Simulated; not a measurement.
## AlN (F-43m): Bi_Al, q = +1

How does the lattice of AlN (F-43m) respond to Bi_Al at charge +1, and which states lie at the filling edge? The model is a cell of 54 host atoms with 1 Al taken out and 1 Bi put in.

Main program and level: unnamed code; plane-wave PAW DFT, r2SCAN; relaxation and single points of a defect supercell at fixed charge in a uniform background.

## Step 1: The starting structure

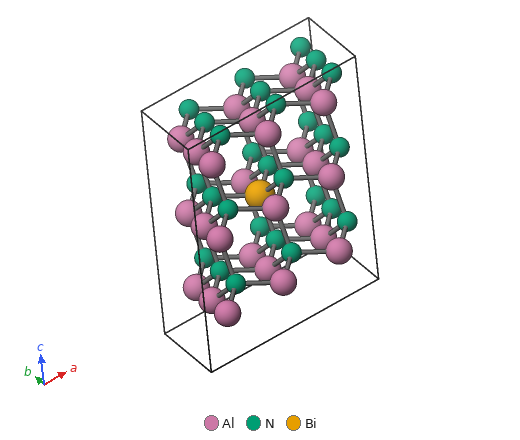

The cell as given, slightly off an axis (aluminium pink, nitrogen teal, bismuth orange).

The cell holds 54 atoms: 26 Al, 27 N and 1 Bi. Its edges and angles: a = 9.269 Å, b = 9.269 Å, c = 9.269 Å, α = 60.0°, β = 60.0°, γ = 60.0°. It derives from AlN (space group F-43m). Nearest the centre at fractional (0.333, 0.667, 0.667): Bi35 at 0.00 Å, N34 at 1.89 Å, N30 at 1.89 Å, N18 at 1.89 Å, N36 at 1.89 Å, Al23 at 3.09 Å, Al31 at 3.09 Å, Al5 at 3.09 Å. The cell carries charge +1.

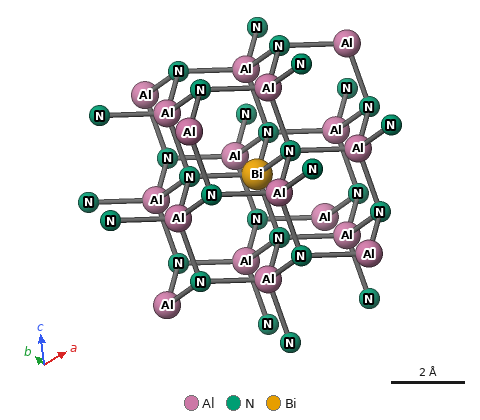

The atoms within 5 Å of the centre.

As a file:

```xyz
54
Lattice="0.0000 6.5542 6.5542 6.5542 0.0000 6.5542 6.5542 6.5542 0.0000" Properties=species:S:1:pos:R:3 pbc="T T T"
Al    0.0000    0.0000    0.0000
N     1.0924    1.0924    1.0924
Al    2.1847    2.1847    0.0000
N     3.2771    3.2771    1.0924
Al    4.3695    4.3695    0.0000
N     5.4618    5.4618    1.0924
Al    2.1847    0.0000    2.1847
N     3.2771    1.0924    3.2771
Al    4.3695    2.1847    2.1847
N     5.4618    3.2771    3.2771
Al    6.5542    4.3695    2.1847
N     7.6466    5.4618    3.2771
Al    4.3695    0.0000    4.3695
N     5.4618    1.0924    5.4618
Al    6.5542    2.1847    4.3695
N     7.6466    3.2771    5.4618
Al    8.7389    4.3695    4.3695
N     9.8313    5.4618    5.4618
Al    0.0000    2.1847    2.1847
N     1.0924    3.2771    3.2771
Al    2.1847    4.3695    2.1847
N     3.2771    5.4618    3.2771
Al    4.3695    6.5542    2.1847
N     5.4618    7.6466    3.2771
Al    2.1847    2.1847    4.3695
N     3.2771    3.2771    5.4618
Al    4.3695    4.3695    4.3695
N     5.4618    5.4618    5.4618
Al    6.5542    6.5542    4.3695
N     7.6466    7.6466    5.4618
Al    4.3695    2.1847    6.5542
N     5.4618    3.2771    7.6466
Al    6.5542    4.3695    6.5542
N     7.6466    5.4618    7.6466
Bi    8.7389    6.5542    6.5542
N     9.8313    7.6466    7.6466
Al    0.0000    4.3695    4.3695
N     1.0924    5.4618    5.4618
Al    2.1847    6.5542    4.3695
N     3.2771    7.6466    5.4618
Al    4.3695    8.7389    4.3695
N     5.4618    9.8313    5.4618
Al    2.1847    4.3695    6.5542
N     3.2771    5.4618    7.6466
Al    4.3695    6.5542    6.5542
N     5.4618    7.6466    7.6466
Al    6.5542    8.7389    6.5542
N     7.6466    9.8313    7.6466
Al    4.3695    4.3695    8.7389
N     5.4618    5.4618    9.8313
Al    6.5542    6.5542    8.7389
N     7.6466    7.6466    9.8313
Al    8.7389    8.7389    8.7389
N     9.8313    9.8313    9.8313
```

The host's dielectric constants go in as inputs: 4.64 for the electrons alone, 8.51 with the ions, computed on the host (DFPT, PBEsol, on the r2SCAN cell), and a cell off the functional's own equilibrium shifts the ionic part.

The cell's shortest repeat is 9.3 Å.

The total moment is held at 1 μB.

## Step 2: Relaxation, r2SCAN

Each atom starts 0.05 Å or so off its site in a random direction: a symmetric start keeps its symmetry, and would miss off-centre moves and Jahn–Teller distortions. Forces are taken at one point at (¼, ¼, ¼). The cell holds 1 electron fewer than the neutral one, with a uniform background that keeps it neutral on the whole. The electron count is odd, so at least one spin is unpaired; this run locks the moment at 1 μB.

qp1_M1.relax/input.yaml reads:

```yaml
crystal:
  lattice:
    - [0.0, 6.55418986, 6.55418986]
    - [6.55418986, 0.0, 6.55418986]
    - [6.55418986, 6.55418986, 0.0]
  atoms:
    - { symbol: Al, position: [0.0, 0.0, 0.0] }
    - { symbol: "N", position: [0.08333333, 0.08333333, 0.08333333] }
    - { symbol: Al, position: [0.0, 0.0, 0.33333333] }
    - { symbol: "N", position: [0.08333333, 0.08333333, 0.41666667] }
    - { symbol: Al, position: [0.0, 0.0, 0.66666667] }
    - { symbol: "N", position: [0.08333333, 0.08333333, 0.75] }
    - { symbol: Al, position: [0.0, 0.33333333, 0.0] }
    - { symbol: "N", position: [0.08333333, 0.41666667, 0.08333333] }
    - { symbol: Al, position: [0.0, 0.33333333, 0.33333333] }
    - { symbol: "N", position: [0.08333333, 0.41666667, 0.41666667] }
    - { symbol: Al, position: [0.0, 0.33333333, 0.66666667] }
    - { symbol: "N", position: [0.08333333, 0.41666667, 0.75] }
    - { symbol: Al, position: [0.0, 0.66666667, 0.0] }
    - { symbol: "N", position: [0.08333333, 0.75, 0.08333333] }
    - { symbol: Al, position: [0.0, 0.66666667, 0.33333333] }
    - { symbol: "N", position: [0.08333333, 0.75, 0.41666667] }
    - { symbol: Al, position: [0.0, 0.66666667, 0.66666667] }
    - { symbol: "N", position: [0.08333333, 0.75, 0.75] }
    - { symbol: Al, position: [0.33333333, 0.0, 0.0] }
    - { symbol: "N", position: [0.41666667, 0.08333333, 0.08333333] }
    - { symbol: Al, position: [0.33333333, 0.0, 0.33333333] }
    - { symbol: "N", position: [0.41666667, 0.08333333, 0.41666667] }
    - { symbol: Al, position: [0.33333333, 0.0, 0.66666667] }
    - { symbol: "N", position: [0.41666667, 0.08333333, 0.75] }
    - { symbol: Al, position: [0.33333333, 0.33333333, 0.0] }
    - { symbol: "N", position: [0.41666667, 0.41666667, 0.08333333] }
    - { symbol: Al, position: [0.33333333, 0.33333333, 0.33333333] }
    - { symbol: "N", position: [0.41666667, 0.41666667, 0.41666667] }
    - { symbol: Al, position: [0.33333333, 0.33333333, 0.66666667] }
    - { symbol: "N", position: [0.41666667, 0.41666667, 0.75] }
    - { symbol: Al, position: [0.33333333, 0.66666667, 0.0] }
    - { symbol: "N", position: [0.41666667, 0.75, 0.08333333] }
    - { symbol: Al, position: [0.33333333, 0.66666667, 0.33333333] }
    - { symbol: "N", position: [0.41666667, 0.75, 0.41666667] }
    - { symbol: Bi, position: [0.33333333, 0.66666667, 0.66666667] }
    - { symbol: "N", position: [0.41666667, 0.75, 0.75] }
    - { symbol: Al, position: [0.66666667, 0.0, 0.0] }
    - { symbol: "N", position: [0.75, 0.08333333, 0.08333333] }
    - { symbol: Al, position: [0.66666667, 0.0, 0.33333333] }
    - { symbol: "N", position: [0.75, 0.08333333, 0.41666667] }
    - { symbol: Al, position: [0.66666667, 0.0, 0.66666667] }
    - { symbol: "N", position: [0.75, 0.08333333, 0.75] }
    - { symbol: Al, position: [0.66666667, 0.33333333, 0.0] }
    - { symbol: "N", position: [0.75, 0.41666667, 0.08333333] }
    - { symbol: Al, position: [0.66666667, 0.33333333, 0.33333333] }
    - { symbol: "N", position: [0.75, 0.41666667, 0.41666667] }
    - { symbol: Al, position: [0.66666667, 0.33333333, 0.66666667] }
    - { symbol: "N", position: [0.75, 0.41666667, 0.75] }
    - { symbol: Al, position: [0.66666667, 0.66666667, 0.0] }
    - { symbol: "N", position: [0.75, 0.75, 0.08333333] }
    - { symbol: Al, position: [0.66666667, 0.66666667, 0.33333333] }
    - { symbol: "N", position: [0.75, 0.75, 0.41666667] }
    - { symbol: Al, position: [0.66666667, 0.66666667, 0.66666667] }
    - { symbol: "N", position: [0.75, 0.75, 0.75] }
  host:
    repeats: [3, 3, 3]
    atoms:
      - { symbol: Al, position: [0.0, 0.0, 0.0] }
      - { symbol: "N", position: [0.25, 0.25, 0.25] }
total_charge: 1
basis:
  ecutwfc: 500
  xc_grid: 2
hamiltonian:
  xc: r2scan
  pseudopotentials: { kind: paw, paw: { folder: soft_1 } }
kpoints:
  mp_grid: { grid: [1, 1, 1], shift: [0.25, 0.25, 0.25] }
magnetization:
  spin_polarized: true
  initial_magnetization: 1
  spin_locking: { lock_magnetization: hard }
scf:
  occupations: { method: fixed }
  max_iter: 60
output:
  forces: true
  charged_corrections:
    epsilon: 4.64
    static_epsilon: 8.51
    defect_position: [0.333333, 0.666667, 0.666667]
relax:
  f_tol: 0.02
  max_steps: 80
  random_displacement: { amplitude: 0.05, seed: 8693 }
checkpoint:
  write: "../qp1_M1.relax.run"
  compress: false
  write_wavefunctions: true
  write_every: 100000
```

Run with:

```bash
$ dft run input.yaml --threads 4 --pin off --max-ram 7536MiB --backend cpu --events-out ev --progress --plain --runs-dir out
```

Numbers of over 12 decimals in the logs are rounded to 6 here.

The log of the run:

```text
[... repeated set-up lines and file paths are left out, and long positions are rounded to six places ...]
Warning: This run holds its total moment fixed (magnetization.spin_locking.lock_magnetization: hard) and mixes its density by anderson or broyden (scf.mixing.algorithm, typed or taken by auto). [...]
Engine: dft, aarch64-unknown-linux-gnu
Pseudopotentials: kind: paw
Pseudopotential: Al, paw, valence charge 3, recommended cutoff 500 eV (meta_gga), soft_1/Al.paw
Pseudopotential: N, paw, valence charge 5, recommended cutoff 500 eV (meta_gga), soft_1/N.paw
Pseudopotential: Bi, paw, valence charge 15, recommended cutoff 500 eV (meta_gga), soft_1/Bi.paw
Functional definition: r2SCAN
  parameter k0 = 0.174
  parameter k1 = 0.065
  parameter a1 = 4.9479
  exchange = r2scan_x(k0 = k0, k1 = k1, a1 = a1)
  correlation = r2scan_c
Crystal: 54 atoms, lattice volume = 563.102 Å³
Basis set: ecut = 500 eV, 14331 PW (Γ), exchange–correlation on 144×144×144 points (8 copies of the dense FFT grid, shifted against one another)
Bands: 168, of which v1, the nominal top of the filled ones, is band 114 counted from 1 (113 counted from 0)
Symmetry: 1 space group operations
k-points: 1
Non-local potential: Al, projectors of the file, l = 0: 2, l = 1: 2, l = 2: 1
Non-local potential: N, projectors of the file, l = 0: 2, l = 1: 2, l = 2: 1
Non-local potential: Bi, projectors of the file, l = 0: 2, l = 1: 2, l = 2: 2, l = 3: 1
PAW form: soft (Blöchl's): semilocal exchange-correlation on the pseudo side does not see the compensation charge
PAW frozen core: Al, regenerated for the run's functional (the file was generated under x = pbe(κ = 0.804, μ = 0.219515), c = pbe(β = 0.066725))
PAW frozen core: N, regenerated for the run's functional (the file was generated under x = pbe(κ = 0.804, μ = 0.219515), c = pbe(β = 0.066725))
PAW frozen core: Bi, regenerated for the run's functional (the file was generated under x = pbe(κ = 0.804, μ = 0.219515), c = pbe(β = 0.066725))
PAW one-centre angular grid: Al, 302 points (default); XC on 160 Gauss nodes
PAW one-centre angular grid: N, 302 points (default); XC on 160 Gauss nodes
PAW one-centre angular grid: Bi, 590 points (default); XC on 160 Gauss nodes
Initial density: superposition of atomic densities (chi_scale 0.1, normalization cell, long waves kept (reshape's long-wave potential 0.02 eV rms))
Starting moments: Σ|m| = 1 μB on 54 of 54 sites
Initial wavefunctions: pseudopotential atomic-orbital guess
Functional: x = r2scan, c = r2scan; τ floored in thin density (d = 2e-4 eV/Å³)
SCF iter   1: F=—  HF=-36968.386609 eV  |F-HF|=—  |Δ(HF+E_count)|=         —  Δρ=7.15e-2 (↑7.14e-2 ↓7.15e-2)  dr2=1.42e2  dr2_τ=3.95e0  dr2_m=5.09e-2  M=1.000 μB ∫|m|=1.006 μB  β_m=1.20  ethr=3.10e-3  ⟨swp⟩=5.0  Hψ=1152  notcnv=0  defer=102
preconditioner: auto → Resta (q_TF=auto, 2.345 Å⁻¹)  ε∞=3.2  [insulator: Δε(μ)=1.348 eV  Ē_g=15.383 eV  n_scr=112 (ndim 8)  ℏωp=23.1 eV  f_vac=0.000  ε∞_Penn≈3.2]
spin=Collinear: Resta preconditioning applied to the charge; magnetization (m = ρ↑ − ρ↓) channel mixes plain (no charge-response kernel on spin).
SCF iter   2: F=—  HF=-36939.403941 eV  |F-HF|=—  |Δ(HF+E_count)|=    2.90e1  Δρ=3.68e-2 (↑3.68e-2 ↓3.64e-2)  dr2=3.81e1  dr2_τ=3.12e-1  dr2_m=4.79e-3  M=1.000 μB ∫|m|=1.099 μB  β_m=1.20  ethr=3.10e-3  ⟨swp⟩=3.0  Hψ=584  notcnv=0  defer=102  κ⁻¹=1.0e0(r=1)
SCF iter   3: F=—  HF=-36934.568838 eV  |F-HF|=—  |Δ(HF+E_count)|=    4.84e0  Δρ=1.80e-2 (↑1.80e-2 ↓1.80e-2)  dr2=4.51e0  dr2_τ=4.75e-2  dr2_m=6.03e-4  M=1.000 μB ∫|m|=1.154 μB  β_m=1.20  ethr=3.10e-3  ⟨swp⟩=3.0  Hψ=590  notcnv=0  defer=101  κ⁻¹=5.8e-2(r=2)
SCF iter   4: F=—  HF=-36935.060918 eV  |F-HF|=—  |Δ(HF+E_count)|=   4.92e-1  Δρ=1.21e-2 (↑1.21e-2 ↓1.20e-2)  dr2=1.65e0  dr2_τ=2.38e-2  dr2_m=4.69e-5  M=1.000 μB ∫|m|=1.139 μB  β_m=1.20  ethr=1.99e-3  ⟨swp⟩=2.0  Hψ=298  notcnv=0  defer=104  κ⁻¹=5.5e-3(r=3)
SCF iter   5: F=—  HF=-36935.228149 eV  |F-HF|=—  |Δ(HF+E_count)|=   1.67e-1  Δρ=1.43e-3 (↑1.37e-3 ↓1.43e-3)  dr2=2.37e-2  dr2_τ=9.30e-4  dr2_m=1.81e-4  M=1.000 μB ∫|m|=1.122 μB  β_m=1.20  ethr=7.26e-4  ⟨swp⟩=2.0  Hψ=246  notcnv=0  defer=104  κ⁻¹=7.3e-5(r=4)
SCF iter   6: F=—  HF=-36935.232726 eV  |F-HF|=—  |Δ(HF+E_count)|=   4.58e-3  Δρ=8.39e-4 (↑8.39e-4 ↓8.15e-4)  dr2=8.80e-3  dr2_τ=2.08e-4  dr2_m=2.71e-5  M=1.000 μB ∫|m|=1.130 μB  β_m=1.20  ethr=1.04e-5  ⟨swp⟩=3.0  Hψ=462  notcnv=0  defer=105  κ⁻¹=3.0e-5(r=5)
SCF iter   7: F=—  HF=-36935.234227 eV  |F-HF|=—  |Δ(HF+E_count)|=   1.50e-3  Δρ=3.05e-4 (↑2.83e-4 ↓3.05e-4)  dr2=1.21e-3  dr2_τ=1.51e-5  dr2_m=3.22e-5  M=1.000 μB ∫|m|=1.131 μB  β_m=1.20  ethr=3.88e-6  ⟨swp⟩=2.0  Hψ=502  notcnv=0  defer=105  κ⁻¹=1.6e-5(r=6)
SCF iter   8: F=—  HF=-36935.234809 eV  |F-HF|=—  |Δ(HF+E_count)|=   5.82e-4  Δρ=1.01e-4 (↑9.75e-5 ↓1.01e-4)  dr2=2.24e-4  dr2_τ=3.30e-6  dr2_m=1.01e-6  M=1.000 μB ∫|m|=1.128 μB  β_m=1.20  ethr=5.32e-7  ⟨swp⟩=2.0  Hψ=459  notcnv=0  defer=105  κ⁻¹=1.6e-6(r=7)
SCF iter   9: F=—  HF=-36935.234768 eV  |F-HF|=—  |Δ(HF+E_count)|=   4.15e-5  Δρ=4.91e-5 (↑4.91e-5 ↓4.77e-5)  dr2=5.24e-5  dr2_τ=1.14e-6  dr2_m=4.89e-7  M=1.000 μB ∫|m|=1.127 μB  β_m=1.20  ethr=9.85e-8  ⟨swp⟩=2.0  Hψ=448  notcnv=0  defer=105  κ⁻¹=2.7e-7(r=8)
[...]
relax step   6: F+E_penalty+E_count = -36940.07399805 eV  Δ(F+E_penalty+E_count) = -6.784e-4 eV  max|allowed force component| = 1.818e-2 eV/Å  Δτ_max = 0.0098 Å  (8 SCF iters, accepted)
NSCF: frozen V_eff on 1 k-points
the band table was solved once a step of the walk had ended and its energy, with any forces and stress, was formed, with the checks that follow a solve (1951 applications of the Hamiltonian). They found nothing against the state; [...]
iter 1 solved again at ethr=7.18e-12 eV; its pass at ethr=3.10e-3 eV (dr2=1.63e-8 eV) is discarded
SCF iter   1: F=—  HF=-36940.073998 eV  |F-HF|=—  |Δ(HF+E_count)|=         —  Δρ=1.22e-6 (↑1.22e-6 ↓1.19e-6)  dr2=1.63e-8  dr2_τ=2.39e-10  dr2_m=1.43e-10  M=1.000 μB ∫|m|=1.237 μB  β_m=1.20  ethr=7.18e-12  ⟨swp⟩=1.0  Hψ=940  notcnv=0
SCF iter   2: F=-36940.073998 eV  HF=-36940.073998 eV  |F-HF|=1.08e-8  |Δ(HF+E_count)|=   9.54e-9  Δρ=9.07e-7 (↑9.07e-7 ↓8.93e-7)  dr2=9.10e-9  dr2_τ=1.27e-10  dr2_m=1.14e-11  M=1.000 μB ∫|m|=1.237 μB  ethr=7.17e-12  ⟨swp⟩=2.5  Hψ=653  notcnv=0
SCF 7 converged in 2 iterations: F = -36940.073998 eV  dr2 = 9.10e-9
NSCF: frozen V_eff on 1 k-points
the band table was solved once a step of the walk had ended and its energy, with any forces and stress, was formed, with the checks that follow a solve (1292 applications of the Hamiltonian). They found nothing against the state; [...]
SCF converged after 2 iterations
Stability not checked: this state was not tested for a lower state beside it, because the mixer in use, unlike msr1, does not test its closes by its own steps (another_mixer; see scf.mixing.algorithm and scf.lower_state_search)
Magnetization: 1.0000 μB (114.0000 up, 113.0000 down)
Absolute magnetization: 1.2302 μB (∫|ρ↑−ρ↓|, with the PAW one-centre terms)
Spin contamination: 0.0087 ħ² per cell (⟨S²⟩ above its minimum at these occupations)
Per-site moments (μB) at R_I (Å): [(4.833289234666961e-6, 0.779037), (0.000104097, 0.779165), (3.3592847836806636e-7, 0.779165), [... 51 left out ...]
Free energy (F): -36940.073998 eV
Harris-Foulkes:  -36940.073998 eV  (|F-HF|=1.08e-8)
Internal energy: -36940.073998 eV  (E = F + TS)
E sigma→0 (E₀):  -36940.073998 eV
Fermi energy:    9.293969 (↑ 9.293969, ↓ 7.205926) eV
--- Per-component energies (eV) ---
  E_band       = 264.839239
  E_kinetic    = 4499.819585
  E_local      = -7231.544958  (includes V_loc(G=0)·N_el)
  E_nonlocal   = 1580.058829
  E_hartree    = 2745.952950
  E_xc         = -2700.110102
  E_vxc        = -3284.178644  (∫ρ·V_xc dr)
  E_paw        = -26550.918038  (= ΣΔE_a)
  E_vpaw       = -967.925423  (= ΣTr[D̂ρ^β])
  E_aug_tail   = -0.000042  (compensation charges beyond the density's cutoff)
  E_vtau       = 176.704020  (kinetic-family band-sum trace: ∫τ·v_τ [+ j·A + Jᵃ·Aᵃ] dr)
  E_ewald      = -9281.846525
  E_core_change = -1.485699  (= ΣΔE_core)
  E_smearing   = -0.000000  (= −TS)
  E_closure    = 0.000000  (closes the sum)
  E_deformation_potential = 17.669335  (in the stress; not in F)
  Σ components = -36940.073998   (vs F -36940.073998, Δ=0.00e0)
--- Forces (eV/Å), atoms counted from 1 ---
  atom   1  Al    -0.00001016    -0.00125735    -0.00131291
  atom   2  N     -0.00047234     0.00318308     0.00419500
  [... 2 atoms left out ...]
  atom   5  Al    -0.00408942    -0.00649647    -0.00660078
  [... 7 atoms left out ...]
  atom  13  Al    -0.00397959    -0.00747285    -0.00712503
  [... 4 atoms left out ...]
  atom  18  N     -0.00276590    -0.00321010    -0.00264017
  [... 4 atoms left out ...]
  atom  23  Al     0.00294072    -0.00821454     0.00215194
  [... 6 atoms left out ...]
  atom  30  N     -0.00279475    -0.00196499    -0.00283921
  atom  31  Al     0.00290627     0.00188471    -0.00774651
  [... 2 atoms left out ...]
  atom  34  N     -0.00338022    -0.00308956    -0.00190305
  atom  35  Bi    -0.00646795    -0.00815924    -0.00680966
  atom  36  N      0.01824150     0.01787602     0.01832230
  [... 16 atoms left out ...]
  atom  53  Al    -0.00860150     0.00162924     0.00312270
  [... 1 atom left out ...]
  max |Σ_I F_I| component: 8.82e-3 eV/Å
--- Charged-cell corrections in eV (Makov–Payne, q = +1.000 e, ε = 8.510) ---
  F (periodic)     = -36940.073998  (uncorrected; the corrections below are reported, never added to it)
  E_corr1          = +0.295917  (monopole, q²α_M/2εL)
  F Makov-Payne    = -36939.778081  (F + E_corr1; no measured alignment; for a localised charge, not one spread in a band: unchecked)
  no potential alignment in this run, which stands beside a crystal: run the host's input off dft write-host-input, and read the two finished runs by dft place-levels (neither reads a slab, a wire or a sheet, whose cell leaves a vacuum)
--- Band table (eV) ---
  k-point 0 ↑: bands = ["-15.2794", "-15.2789", "-15.2788", "-15.1012", [... 160 left out ...] "18.6777", "19.0409", "19.0883", "19.0886"]
  k-point 0 ↓: bands = ["-15.1905", "-15.1904", "-15.1845", "-14.9997", [... 160 left out ...] "18.7015", "19.0747", "19.1019", "19.1021"]
--- Relaxed structure (6 steps of the walk, 6 accepted, 0 SCFs on fresh bases) ---
  F+E_penalty+E_count = -36940.07399805 eV   max|allowed force component| = 1.818e-2 eV/Å
  atoms:
    - { symbol: Al, position: [0.000210, -0.000535, 0.000807] }
    - { symbol: N, position: [0.084382, 0.082572, 0.083923] }
    [... 2 atoms left out ...]
    - { symbol: Al, position: [-0.006116, 0.006795, 0.666605] }
    [... 7 atoms left out ...]
    - { symbol: Al, position: [-0.006115, 0.665236, 0.008180] }
    [... 4 atoms left out ...]
    - { symbol: N, position: [0.050656, 0.760152, 0.761542] }
    [... 4 atoms left out ...]
    - { symbol: Al, position: [0.333235, 0.007672, 0.666511] }
    [... 6 atoms left out ...]
    - { symbol: N, position: [0.428255, 0.382545, 0.761535] }
    - { symbol: Al, position: [0.333229, 0.665144, 0.009057] }
    [... 2 atoms left out ...]
    - { symbol: N, position: [0.428246, 0.760139, 0.383980] }
    - { symbol: Bi, position: [0.334558, 0.666438, 0.667871] }
    - { symbol: N, position: [0.429688, 0.761593, 0.762976] }
    [... 16 atoms left out ...]
    - { symbol: Al, position: [0.675765, 0.665146, 0.666520] }
    [... 1 atom left out ...]
```

Run time: 2.1 min. Hardware: 4 threads of Arm Neoverse V1, shared host; peak memory 1.9 GiB; 8 min of CPU time.

(Part 1 of 2 ends here.)

[Logs are printed without paths, hosts, clocks, repeated set-up lines and the standing remarks that a program may print on its own settings, such as how far it seeks lower states.]

[Hosts, paths, dates, database ids (printed as entryN), source tags and the programs' standing remarks are cut or masked in the printed files.]

[A defect's name tells the site on which it was built; relaxed atoms can leave that site.]

[For some hosts the program warned that the k-mesh of the response run may be too coarse for force constants and the static dielectric constant; such warnings are not shown here.]
